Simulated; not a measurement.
# How the lattice of MgAu takes up heat

MgAu in the cubic space group Pm3̄m, a = 3.259 Å. The phonons behind the curve were computed with PBEsol by linear response on a 4 × 4 × 4 mesh of wavevectors, at the computed lattice constants.

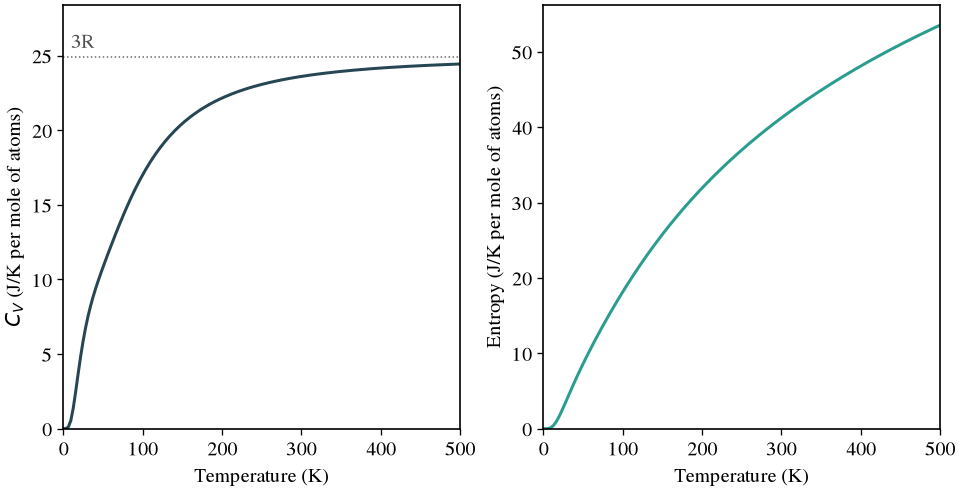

At 300 K the heat capacity is 23.6 J/K per mole of atoms, 95 % of the classical 3R = 24.9. Half of 3R is reached at 62 K and 90 % at 213 K. The highest phonon frequency is 279 cm⁻¹, which corresponds to 401 K: far below that temperature the stiffest modes are hardly excited. The vibrational entropy at 300 K is 41.2 J/K per mole of atoms. All of this is harmonic, at constant volume.

Cost of the run (DFPT phonons, PBEsol, MgAu, 2 atoms, k-mesh 12×12×12, cutoff 420 eV, q-mesh 4×4×4): 4.7 min of wall time on 4 threads of Arm Neoverse V1, shared host.
